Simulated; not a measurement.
# The vacancy V_O (site 1) in La2O3 (P-3m1) at charge −1

Aim: the structure, spin and electronic states of V_O (site 1) in La2O3 (P-3m1) with charge −1. The model is a cell of 60 host atoms with 1 O taken out.

Main program and level: unnamed code; plane-wave PAW DFT, PBEsol; relaxation and single points of a defect supercell at fixed charge in a uniform background.

**1. The starting structure**

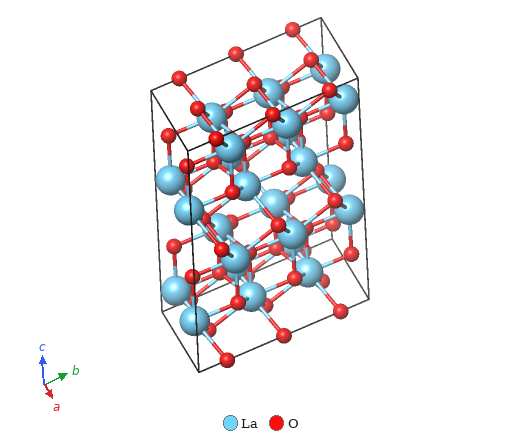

The cell as given, from a free direction (lanthanum blue, oxygen red). Some periodic images of atoms are drawn too.

The cell holds 59 atoms: 24 La and 35 O. Cell: a = 7.812 Å, b = 11.719 Å, c = 12.082 Å, α = 90.0°, β = 90.0°, γ = 120.0°. It derives from La2O3 (space group P-3m1). Nearest the centre at fractional (0.500, 0.667, 0.500): La47 at 2.70 Å, La21 at 2.70 Å, La51 at 2.70 Å, La11 at 2.70 Å, La17 at 2.70 Å, La57 at 2.70 Å, O44 at 3.11 Å, O28 at 3.11 Å. The cell carries charge −1.

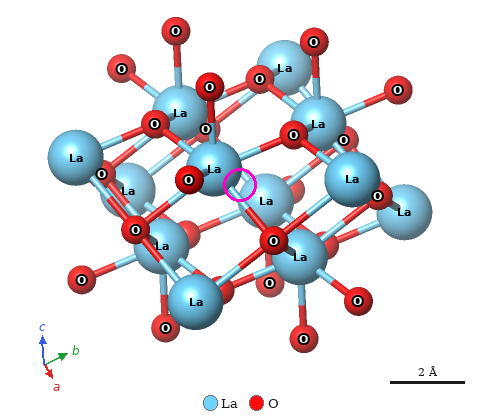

The atoms within 5 Å of the centre. A ring marks the centre wherever it is empty.

Known beforehand: the electronic dielectric constant, (4.91, 4.91, 4.84), and the static one, (26.30, 26.30, 27.07), from a response run on this crystal (DFPT, PBEsol) at that run's own cell.

The cell's shortest repeat is 7.8 Å.

The run is spin-polarised, with the moment locked to 1 μB.

**2. Relaxing the atoms, PBEsol**

Each atom starts 0.05 Å or so off its site in a random direction: a symmetric start keeps its symmetry, and would miss off-centre moves and Jahn–Teller distortions. Forces are taken at one point at (¼, ¼, ¼). The cell holds 1 electron more than the neutral one, with a uniform background that keeps it neutral on the whole. The electron count is odd, so at least one spin is unpaired; this run locks the moment at 1 μB.

Contents of qm1_M1.relax/input.yaml:

```yaml
crystal:
  lattice:
    - [7.81240935, -6.0e-08, 0.0]
    - [-5.85930694, 10.14861749, 0.0]
    - [0.0, 0.0, 12.08204444]
  atoms:
    - { symbol: La, position: [0.33333333, 0.11111111, 0.37731003] }
    - { symbol: La, position: [0.16666667, 0.22222222, 0.12268997] }
    - { symbol: O, position: [0.33333333, 0.11111111, 0.17699833] }
    - { symbol: O, position: [0.16666667, 0.22222222, 0.32300167] }
    - { symbol: O, position: [0.0, 0.0, 0.0] }
    - { symbol: La, position: [0.33333333, 0.11111111, 0.87731003] }
    - { symbol: La, position: [0.16666667, 0.22222222, 0.62268997] }
    - { symbol: O, position: [0.33333333, 0.11111111, 0.67699833] }
    - { symbol: O, position: [0.16666667, 0.22222222, 0.82300167] }
    - { symbol: O, position: [0.0, 0.0, 0.5] }
    - { symbol: La, position: [0.33333333, 0.44444444, 0.37731003] }
    - { symbol: La, position: [0.16666667, 0.55555556, 0.12268997] }
    - { symbol: O, position: [0.33333333, 0.44444444, 0.17699833] }
    - { symbol: O, position: [0.16666667, 0.55555556, 0.32300167] }
    - { symbol: O, position: [0.0, 0.33333333, 0.0] }
    - { symbol: La, position: [0.33333333, 0.44444444, 0.87731003] }
    - { symbol: La, position: [0.16666667, 0.55555556, 0.62268997] }
    - { symbol: O, position: [0.33333333, 0.44444444, 0.67699833] }
    - { symbol: O, position: [0.16666667, 0.55555556, 0.82300167] }
    - { symbol: O, position: [0.0, 0.33333333, 0.5] }
    - { symbol: La, position: [0.33333333, 0.77777778, 0.37731003] }
    - { symbol: La, position: [0.16666667, 0.88888889, 0.12268997] }
    - { symbol: O, position: [0.33333333, 0.77777778, 0.17699833] }
    - { symbol: O, position: [0.16666667, 0.88888889, 0.32300167] }
    - { symbol: O, position: [0.0, 0.66666667, 0.0] }
    - { symbol: La, position: [0.33333333, 0.77777778, 0.87731003] }
    - { symbol: La, position: [0.16666667, 0.88888889, 0.62268997] }
    - { symbol: O, position: [0.33333333, 0.77777778, 0.67699833] }
    - { symbol: O, position: [0.16666667, 0.88888889, 0.82300167] }
    - { symbol: O, position: [0.0, 0.66666667, 0.5] }
    - { symbol: La, position: [0.83333333, 0.11111111, 0.37731003] }
    - { symbol: La, position: [0.66666667, 0.22222222, 0.12268997] }
    - { symbol: O, position: [0.83333333, 0.11111111, 0.17699833] }
    - { symbol: O, position: [0.66666667, 0.22222222, 0.32300167] }
    - { symbol: O, position: [0.5, 0.0, 0.0] }
    - { symbol: La, position: [0.83333333, 0.11111111, 0.87731003] }
    - { symbol: La, position: [0.66666667, 0.22222222, 0.62268997] }
    - { symbol: O, position: [0.83333333, 0.11111111, 0.67699833] }
    - { symbol: O, position: [0.66666667, 0.22222222, 0.82300167] }
    - { symbol: O, position: [0.5, 0.0, 0.5] }
    - { symbol: La, position: [0.83333333, 0.44444444, 0.37731003] }
    - { symbol: La, position: [0.66666667, 0.55555556, 0.12268997] }
    - { symbol: O, position: [0.83333333, 0.44444444, 0.17699833] }
    - { symbol: O, position: [0.66666667, 0.55555556, 0.32300167] }
    - { symbol: O, position: [0.5, 0.33333333, 0.0] }
    - { symbol: La, position: [0.83333333, 0.44444444, 0.87731003] }
    - { symbol: La, position: [0.66666667, 0.55555556, 0.62268997] }
    - { symbol: O, position: [0.83333333, 0.44444444, 0.67699833] }
    - { symbol: O, position: [0.66666667, 0.55555556, 0.82300167] }
    - { symbol: O, position: [0.5, 0.33333333, 0.5] }
    - { symbol: La, position: [0.83333333, 0.77777778, 0.37731003] }
    - { symbol: La, position: [0.66666667, 0.88888889, 0.12268997] }
    - { symbol: O, position: [0.83333333, 0.77777778, 0.17699833] }
    - { symbol: O, position: [0.66666667, 0.88888889, 0.32300167] }
    - { symbol: O, position: [0.5, 0.66666667, 0.0] }
    - { symbol: La, position: [0.83333333, 0.77777778, 0.87731003] }
    - { symbol: La, position: [0.66666667, 0.88888889, 0.62268997] }
    - { symbol: O, position: [0.83333333, 0.77777778, 0.67699833] }
    - { symbol: O, position: [0.66666667, 0.88888889, 0.82300167] }
  host:
    repeats: [2, 3, 2]
    atoms:
      - { symbol: La, position: [0.66666667, 0.33333333, 0.75462005] }
      - { symbol: La, position: [0.33333333, 0.66666667, 0.24537995] }
      - { symbol: O, position: [0.66666667, 0.33333333, 0.35399666] }
      - { symbol: O, position: [0.33333333, 0.66666667, 0.64600334] }
      - { symbol: O, position: [0.0, 0.0, 0.0] }
total_charge: -1
basis:
  ecutwfc: 420
  xc_grid: 2
hamiltonian:
  xc: pbesol
  pseudopotentials: { kind: paw, paw: { folder: soft_1 }, xc_functional: pbe }
kpoints:
  mp_grid: { grid: [1, 1, 1], shift: [0.25, 0.25, 0.25] }
magnetization:
  spin_polarized: true
  initial_magnetization: 1
  spin_locking: { lock_magnetization: hard }
scf:
  occupations: { method: fixed }
  max_iter: 100
output:
  forces: true
  charged_corrections:
    epsilon: [4.91, 4.91, 4.84]
    static_epsilon: [26.3, 26.3, 27.07]
    defect_position: [0.5, 0.666667, 0.5]
relax:
  f_tol: 0.02
  max_steps: 80
  random_displacement: { amplitude: 0.05, seed: 3222 }
checkpoint:
  write: "../qm1_M1.relax.run"
  compress: false
  write_wavefunctions: true
  write_every: 100000
```

On the command line:

```
$ dft run input.yaml --threads 4 --pin off --max-ram 15073MiB --backend cpu --events-out ev --progress --plain --runs-dir out
```

Numbers of over 12 decimals in the logs are rounded to 6 here.

The program printed:

```text
[... repeated set-up lines and file paths are left out, and long positions are rounded to six places ...]
Engine: dft, aarch64-unknown-linux-gnu
Pseudopotentials: kind: paw
Pseudopotential: La, paw, valence charge 11, recommended cutoff 420 eV (normal), soft_1/La.paw
Pseudopotential: O, paw, valence charge 6, recommended cutoff 420 eV (normal), soft_1/O.paw
Functional definition: PBEsol
  exchange = pbesol_x
  correlation = pbesol_c
Crystal: 59 atoms, lattice volume = 957.927 Å³
Basis set: ecut = 420 eV, 18673 PW (Γ), exchange–correlation on 108×160×162 points (8 copies of the dense FFT grid, shifted against one another)
Bands: 297, of which v1, the nominal top of the filled ones, is band 238 counted from 1 (237 counted from 0)
Symmetry: 1 space group operations
k-points: 1
Non-local potential: La, projectors of the file, l = 0: 3, l = 1: 2, l = 2: 2, l = 3: 3
Non-local potential: O, projectors of the file, l = 0: 2, l = 1: 2, l = 2: 1
PAW form: soft (Blöchl's): semilocal exchange-correlation on the pseudo side does not see the compensation charge
PAW frozen core: La, regenerated for the run's functional, and the local potential with it (the file was generated under x = pbe(κ = 0.804, μ = 0.219515), c = pbe(β = 0.066725))
PAW frozen core: O, regenerated for the run's functional, and the local potential with it (the file was generated under x = pbe(κ = 0.804, μ = 0.219515), c = pbe(β = 0.066725))
PAW one-centre angular grid: La, 590 points (default); XC on 64 Gauss nodes
PAW one-centre angular grid: O, 110 points (default); XC on 64 Gauss nodes
Initial density: superposition of atomic densities (chi_scale 0.1, normalization cell, long waves kept (reshape's long-wave potential 0.39 eV rms))
Starting moments: Σ|m| = 1 μB on 59 of 59 sites
Initial wavefunctions: pseudopotential atomic-orbital guess
Functional: x = pbesol(κ = 0.804, μ = 0.123457), c = pbesol(β = 0.046)
SCF iter   1: F=—  HF=-167614.426480 eV  |F-HF|=—  |Δ(HF+E_count)|=         —  Δρ=4.21e-2 (↑4.21e-2 ↓4.02e-2)  dr2=7.59e1  dr2_m=6.27e-2  M=1.000 μB ∫|m|=1.068 μB  β_m=0.30  ethr=3.10e-3  ⟨swp⟩=4.0  Hψ=2180  notcnv=0  defer=108
preconditioner: auto → Resta (q_TF=auto, 2.427 Å⁻¹)  ε∞=5.9  [insulator: Δε(μ)=0.054 eV  Ē_g=11.180 eV  n_scr=230 (ndim 8)  ℏωp=24.8 eV  f_vac=0.000  ε∞_Penn≈5.9]
spin=Collinear: Resta preconditioning applied to the charge; magnetization (m = ρ↑ − ρ↓) channel mixes plain (no charge-response kernel on spin).
SCF iter   2: F=—  HF=-167603.379620 eV  |F-HF|=—  |Δ(HF+E_count)|=    1.10e1  Δρ=1.46e-2 (↑1.46e-2 ↓1.42e-2)  dr2=1.42e1  dr2_m=1.61e-2  M=1.000 μB ∫|m|=1.031 μB  β_m=0.35  ethr=3.10e-3  ⟨swp⟩=5.0  Hψ=1060  notcnv=0  defer=108
SCF iter   3: F=—  HF=-167602.650313 eV  |F-HF|=—  |Δ(HF+E_count)|=   7.29e-1  Δρ=9.21e-3 (↑9.04e-3 ↓9.21e-3)  dr2=4.83e0  dr2_m=9.67e-3  M=1.000 μB ∫|m|=1.022 μB  β_m=0.63  ethr=2.99e-3  ⟨swp⟩=4.0  Hψ=672  notcnv=0  defer=114
SCF iter   4: F=—  HF=-167602.451497 eV  |F-HF|=—  |Δ(HF+E_count)|=   1.99e-1  Δρ=3.93e-3 (↑3.93e-3 ↓3.68e-3)  dr2=7.09e-1  dr2_m=3.86e-3  M=1.000 μB ∫|m|=1.082 μB  β_m=0.65  ethr=1.02e-3  ⟨swp⟩=5.5  Hψ=1002  notcnv=0  defer=113
SCF iter   5: F=—  HF=-167602.411489 eV  |F-HF|=—  |Δ(HF+E_count)|=   4.00e-2  Δρ=1.97e-3 (↑1.97e-3 ↓1.82e-3)  dr2=1.43e-1  dr2_m=2.41e-3  M=1.000 μB ∫|m|=1.109 μB  β_m=0.64  ethr=1.49e-4  ⟨swp⟩=5.0  Hψ=879  notcnv=0  defer=115
SCF iter   6: F=—  HF=-167602.417245 eV  |F-HF|=—  |Δ(HF+E_count)|=   5.76e-3  Δρ=9.51e-4 (↑9.51e-4 ↓7.34e-4)  dr2=2.79e-2  dr2_m=7.94e-4  M=1.000 μB ∫|m|=1.108 μB  β_m=0.77  ethr=3.02e-5  ⟨swp⟩=3.5  Hψ=942  notcnv=0  defer=115
SCF iter   7: F=—  HF=-167602.432769 eV  |F-HF|=—  |Δ(HF+E_count)|=   1.55e-2  Δρ=2.87e-4 (↑2.87e-4 ↓2.58e-4)  dr2=3.33e-3  dr2_m=3.77e-5  M=1.000 μB ∫|m|=1.093 μB  β_m=0.83  ethr=5.88e-6  ⟨swp⟩=4.5  Hψ=785  notcnv=0  defer=115
SCF iter   8: F=—  HF=-167602.435965 eV  |F-HF|=—  |Δ(HF+E_count)|=   3.20e-3  Δρ=2.25e-4 (↑2.25e-4 ↓2.20e-4)  dr2=1.67e-3  dr2_m=3.83e-6  M=1.000 μB ∫|m|=1.089 μB  β_m=0.72  ethr=7.01e-7  ⟨swp⟩=3.0  Hψ=1027  notcnv=0  defer=115
SCF iter   9: F=—  HF=-167602.435915 eV  |F-HF|=—  |Δ(HF+E_count)|=   4.95e-5  Δρ=5.94e-5 (↑5.94e-5 ↓5.45e-5)  dr2=1.24e-4  dr2_m=1.80e-6  M=1.000 μB ∫|m|=1.088 μB  β_m=0.74  ethr=3.52e-7  ⟨swp⟩=2.0  Hψ=913  notcnv=0  defer=115
SCF iter  10: F=—  HF=-167602.435963 eV  |F-HF|=—  |Δ(HF+E_count)|=   4.81e-5  Δρ=2.02e-5 (↑2.01e-5 ↓2.02e-5)  dr2=1.81e-5  dr2_m=2.71e-7  M=1.000 μB ∫|m|=1.088 μB  β_m=0.81  ethr=2.61e-8  ⟨swp⟩=3.0  Hψ=862  notcnv=0  defer=115
SCF iter  11: F=-167602.435965 eV  HF=-167602.435971 eV  |F-HF|=5.23e-6  |Δ(HF+E_count)|=   7.59e-6  Δρ=1.52e-5 (↑1.52e-5 ↓1.44e-5)  dr2=8.10e-6  dr2_m=3.22e-8  M=1.000 μB ∫|m|=1.088 μB  ethr=2.11e-9  ⟨swp⟩=5.5  Hψ=1643  notcnv=0
SCF 1 converged in 11 iterations: F = -167602.435965 eV  dr2 = 8.10e-6
  greatest PAW one-centre occupation: 0.971 electrons in one spin orbital (limit 2), on the La atom at site 20 (counted from 0), in its partial waves of l = 0
relax step   1: F+E_penalty+E_count = -167602.43596546 eV  Δ(F+E_penalty+E_count) = +0.000e0 eV  max|allowed force component| = 1.279e0 eV/Å  Δτ_max = 0.0000 Å  (11 SCF iters, dr2 threshold 1.00e-5 eV, accepted)
[... the SCF cycles and remarks between the steps are left out from here to the last step ...]
relax step   2: F+E_penalty+E_count = -167602.57803271 eV  Δ(F+E_penalty+E_count) = -1.421e-1 eV  max|allowed force component| = 1.812e0 eV/Å  Δτ_max = 0.1933 Å  (8 SCF iters, dr2 threshold 1.00e-4 eV, accepted)
relax step   3: F+E_penalty+E_count = -167603.25012698 eV  Δ(F+E_penalty+E_count) = -6.721e-1 eV  max|allowed force component| = 2.309e-1 eV/Å  Δτ_max = 0.1083 Å  (7 SCF iters, dr2 threshold 1.00e-4 eV, accepted)
relax step   4: F+E_penalty+E_count = -167603.19249185 eV  Δ(F+E_penalty+E_count) = +5.764e-2 eV  max|allowed force component| = 3.191e-1 eV/Å  Δτ_max = 0.1245 Å  (8 SCF iters, dr2 threshold 3.33e-6 eV, rejected (line search))
relax step   5: F+E_penalty+E_count = -167603.28692940 eV  Δ(F+E_penalty+E_count) = -3.680e-2 eV  max|allowed force component| = 2.166e-1 eV/Å  Δτ_max = 0.0623 Å  (10 SCF iters, accepted)
relax step   6: F+E_penalty+E_count = -167603.30918284 eV  Δ(F+E_penalty+E_count) = -2.225e-2 eV  max|allowed force component| = 8.367e-2 eV/Å  Δτ_max = 0.0300 Å  (8 SCF iters, dr2 threshold 2.93e-6 eV, accepted)
relax step   7: F+E_penalty+E_count = -167603.31137650 eV  Δ(F+E_penalty+E_count) = -2.194e-3 eV  max|allowed force component| = 1.091e-1 eV/Å  Δτ_max = 0.0207 Å  (8 SCF iters, dr2 threshold 1.04e-6 eV, accepted)
[...]
relax step  14: F+E_penalty+E_count = -167603.34007255 eV  Δ(F+E_penalty+E_count) = -9.274e-3 eV  max|allowed force component| = 4.597e-2 eV/Å  Δτ_max = 0.0090 Å  (11 SCF iters, accepted)
relax step  15: F+E_penalty+E_count = -167603.34239950 eV  Δ(F+E_penalty+E_count) = -2.327e-3 eV  max|allowed force component| = 3.585e-2 eV/Å  Δτ_max = 0.0133 Å  (8 SCF iters, dr2 threshold 5.81e-7 eV, accepted)
SCF iter   1: F=—  HF=-167603.342571 eV  |F-HF|=—  |Δ(HF+E_count)|=         —  Δρ=2.39e-4 (↑2.39e-4 ↓1.59e-4)  dr2=3.94e-3  dr2_m=6.04e-5  M=1.000 μB ∫|m|=1.071 μB  β_m=0.30  ethr=6.87e-6  ⟨swp⟩=5.0  Hψ=1040  notcnv=0  defer=115
SCF iter   2: F=—  HF=-167603.342153 eV  |F-HF|=—  |Δ(HF+E_count)|=   4.17e-4  Δρ=1.45e-4 (↑1.45e-4 ↓9.65e-5)  dr2=1.38e-3  dr2_m=2.22e-5  M=1.000 μB ∫|m|=1.072 μB  β_m=0.50  ethr=8.30e-7  ⟨swp⟩=2.0  Hψ=638  notcnv=0  defer=115
SCF iter   3: F=—  HF=-167603.341917 eV  |F-HF|=—  |Δ(HF+E_count)|=   2.37e-4  Δρ=4.13e-5 (↑4.13e-5 ↓3.80e-5)  dr2=9.34e-5  dr2_m=4.91e-7  M=1.000 μB ∫|m|=1.073 μB  β_m=0.51  ethr=2.91e-7  ⟨swp⟩=2.5  Hψ=814  notcnv=0  defer=115
SCF iter   4: F=—  HF=-167603.343142 eV  |F-HF|=—  |Δ(HF+E_count)|=   1.23e-3  Δρ=1.58e-5 (↑1.52e-5 ↓1.58e-5)  dr2=1.27e-5  dr2_m=1.48e-7  M=1.000 μB ∫|m|=1.073 μB  β_m=0.66  ethr=1.97e-8  ⟨swp⟩=2.5  Hψ=918  notcnv=0  defer=105
SCF iter   5: F=—  HF=-167603.343142 eV  |F-HF|=—  |Δ(HF+E_count)|=   5.82e-7  Δρ=5.09e-6 (↑4.00e-6 ↓5.09e-6)  dr2=6.90e-7  dr2_m=4.99e-8  M=1.000 μB ∫|m|=1.073 μB  β_m=0.75  ethr=2.67e-9  ⟨swp⟩=2.5  Hψ=813  notcnv=0  defer=105
SCF iter   6: F=—  HF=-167603.343143 eV  |F-HF|=—  |Δ(HF+E_count)|=   6.92e-7  Δρ=2.93e-6 (↑2.89e-6 ↓2.93e-6)  dr2=2.83e-7  dr2_m=6.49e-9  M=1.000 μB ∫|m|=1.073 μB  β_m=0.70  ethr=2.11e-11  ⟨swp⟩=5.5  Hψ=1983  notcnv=0
iter 7 did not close the SCF: its close was put off for a magnetic moment that had not settled (scf_convergence_deferred on its scf_iter line)
SCF iter   7: F=-167603.343143 eV  HF=-167603.343143 eV  |F-HF|=3.02e-8  |Δ(HF+E_count)|=   3.63e-8  Δρ=1.36e-6 (↑1.36e-6 ↓1.36e-6)  dr2=6.48e-8  dr2_m=1.61e-9  M=1.000 μB ∫|m|=1.073 μB  β_m=0.66  ethr=2.11e-11  ⟨swp⟩=2.5  Hψ=1897  notcnv=0
SCF iter   8: F=-167603.343143 eV  HF=-167603.343143 eV  |F-HF|=7.86e-10  |Δ(HF+E_count)|=   7.63e-9  Δρ=3.55e-7 (↑3.55e-7 ↓3.39e-7)  dr2=5.75e-9  dr2_m=2.51e-10  M=1.000 μB ∫|m|=1.073 μB  ethr=1.36e-11  ⟨swp⟩=2.0  Hψ=1476  notcnv=0
SCF 16 converged in 8 iterations: F = -167603.343143 eV  dr2 = 5.75e-9
relax step  16: F+E_penalty+E_count = -167603.34314317 eV  Δ(F+E_penalty+E_count) = -7.437e-4 eV  max|allowed force component| = 1.738e-2 eV/Å  Δτ_max = 0.0056 Å  (8 SCF iters, accepted)
NSCF: frozen V_eff on 1 k-points
the band table was solved once a step of the walk had ended and its energy, with any forces and stress, was formed, with the checks that follow a solve (3427 applications of the Hamiltonian). They found nothing against the state; [...]
SCF converged after 8 iterations
Stability checked in part: among states of this total moment the steps that led to this state did not find it unstable. No probe was made; neither looks for a lower state of another moment (fixed_total_moment; see scf.lower_state_search)
Magnetization: 1.0000 μB (238.0000 up, 237.0000 down)
Absolute magnetization: 1.0775 μB (∫|ρ↑−ρ↓|, with the PAW one-centre terms)
Spin contamination: 0.0021 ħ² per cell (⟨S²⟩ above its minimum at these occupations)
Per-site moments (μB) at R_I (Å): [(0.002469, 0.965975), (0.00112, 0.964121), (0.000664052, 0.964121), [... 56 left out ...]
Free energy (F): -167603.343143 eV
Harris-Foulkes:  -167603.343143 eV  (|F-HF|=7.86e-10)
Internal energy: -167603.343143 eV  (E = F + TS)
E sigma→0 (E₀):  -167603.343143 eV
Fermi energy:    13.240707 (↑ 13.240707, ↓ 12.922735) eV
--- Per-component energies (eV) ---
  E_band       = -63.735833
  E_kinetic    = 10429.215925
  E_local      = -17844.650774  (includes V_loc(G=0)·N_el)
  E_nonlocal   = 3976.347631
  E_hartree    = 6698.833471
  E_xc         = -5935.053029
  E_vxc        = -6720.881015  (∫ρ·V_xc dr)
  E_paw        = -133388.235479  (= ΣΔE_a)
  E_vpaw       = -3301.460539  (= ΣTr[D̂ρ^β])
  E_aug_tail   = 0.026663  (compensation charges beyond the density's cutoff)
  E_ewald      = -31545.119496
  E_core_change = 5.291945  (= ΣΔE_core)
  E_smearing   = -0.000000  (= −TS)
  E_closure    = 0.000000  (closes the sum)
  E_deformation_potential = -20.932837  (in the stress; not in F)
  Σ components = -167603.343143   (vs F -167603.343143, Δ=0.00e0)
--- Forces (eV/Å), atoms counted from 1 ---
  atom   1  La     0.00545009     0.00656252    -0.01101068
  atom   2  La     0.00277995    -0.00434389     0.00474130
  [... 8 atoms left out ...]
  atom  11  La     0.00317082    -0.00322317    -0.01027516
  [... 2 atoms left out ...]
  atom  14  O     -0.00197674     0.00207137     0.00848307
  [... 2 atoms left out ...]
  atom  17  La    -0.01025387     0.01208662     0.00385602
  [... 3 atoms left out ...]
  atom  21  La     0.00649069     0.00415159    -0.01157141
  [... 6 atoms left out ...]
  atom  28  O      0.00078933     0.00059698     0.00133162
  [... 15 atoms left out ...]
  atom  44  O      0.00161028     0.00340794     0.00741899
  [... 2 atoms left out ...]
  atom  47  La     0.00999505     0.00270769     0.00004431
  [... 3 atoms left out ...]
  atom  51  La    -0.00620822    -0.00183069    -0.01042080
  [... 2 atoms left out ...]
  atom  54  O      0.00285587    -0.00652407     0.00113634
  [... 2 atoms left out ...]
  atom  57  La    -0.00354892    -0.00512520     0.00234857
  [... 2 atoms left out ...]
  max |Σ_I F_I| component: 4.01e-6 eV/Å
--- Charged-cell corrections in eV (Makov–Payne, q = -1.000 e, ε = [26.300, 26.300, 27.070]) ---
  F (periodic)     = -167603.343143  (uncorrected; the corrections below are reported, never added to it)
  E_corr1          = +0.074356  (monopole, q²α_M/2ε̄L, of the cell on which ε is isotropic)
  F Makov-Payne    = -167603.268787  (F + E_corr1; no measured alignment; for a localised charge, not one spread in a band: unchecked)
  no potential alignment in this run, which stands beside a crystal: run the host's input off dft write-host-input, and read the two finished runs by dft place-levels (neither reads a slab, a wire or a sheet, whose cell leaves a vacuum)
--- Band table (eV) ---
  k-point 0 ↑: bands = ["-19.9019", "-19.8792", "-19.8397", "-19.8198", [... 289 left out ...] "15.1023", "15.1053", "15.1131", "15.1166"]
  k-point 0 ↓: bands = ["-19.8949", "-19.8706", "-19.8305", "-19.8076", [... 289 left out ...] "15.1106", "15.1146", "15.1217", "15.1328"]
--- Relaxed structure (16 steps of the walk, 12 accepted, 0 SCFs on fresh bases) ---
  F+E_penalty+E_count = -167603.34314317 eV   max|allowed force component| = 1.738e-2 eV/Å
  atoms:
    - { symbol: La, position: [0.335407, 0.112451, 0.377436] }
    - { symbol: La, position: [0.165321, 0.219907, 0.120726] }
    [... 8 atoms left out ...]
    - { symbol: La, position: [0.329094, 0.438716, 0.374309] }
    [... 2 atoms left out ...]
    - { symbol: O, position: [0.170914, 0.556684, 0.321999] }
    [... 2 atoms left out ...]
    - { symbol: La, position: [0.159089, 0.556138, 0.627079] }
    [... 3 atoms left out ...]
    - { symbol: La, position: [0.331126, 0.780388, 0.373269] }
    [... 6 atoms left out ...]
    - { symbol: O, position: [0.344601, 0.779627, 0.675151] }
    [... 15 atoms left out ...]
    - { symbol: O, position: [0.664783, 0.556196, 0.322993] }
    [... 2 atoms left out ...]
    - { symbol: La, position: [0.674530, 0.555771, 0.626559] }
    [... 3 atoms left out ...]
    - { symbol: La, position: [0.841109, 0.780597, 0.372969] }
    [... 2 atoms left out ...]
    - { symbol: O, position: [0.664473, 0.885962, 0.320277] }
    [... 2 atoms left out ...]
    - { symbol: La, position: [0.673149, 0.896507, 0.625614] }
    [... 2 atoms left out ...]
```

Elapsed: 8.4 min, on 4 threads of Arm Neoverse V2, shared host; peak memory 3.2 GiB; 33 min of CPU time.

(Continued in part 2 of 2.)

[Logs are printed without paths, hosts, clocks, repeated set-up lines and the standing remarks that a program may print on its own settings, such as how far it seeks lower states.]

[Hosts, paths, dates, database ids (printed as entryN), source tags and the programs' standing remarks are cut or masked in the printed files.]

[A defect's name tells the site on which it was built; relaxed atoms can leave that site.]

[For some hosts the program warned that the k-mesh of the response run may be too coarse for force constants and the static dielectric constant; such warnings are not shown here.]
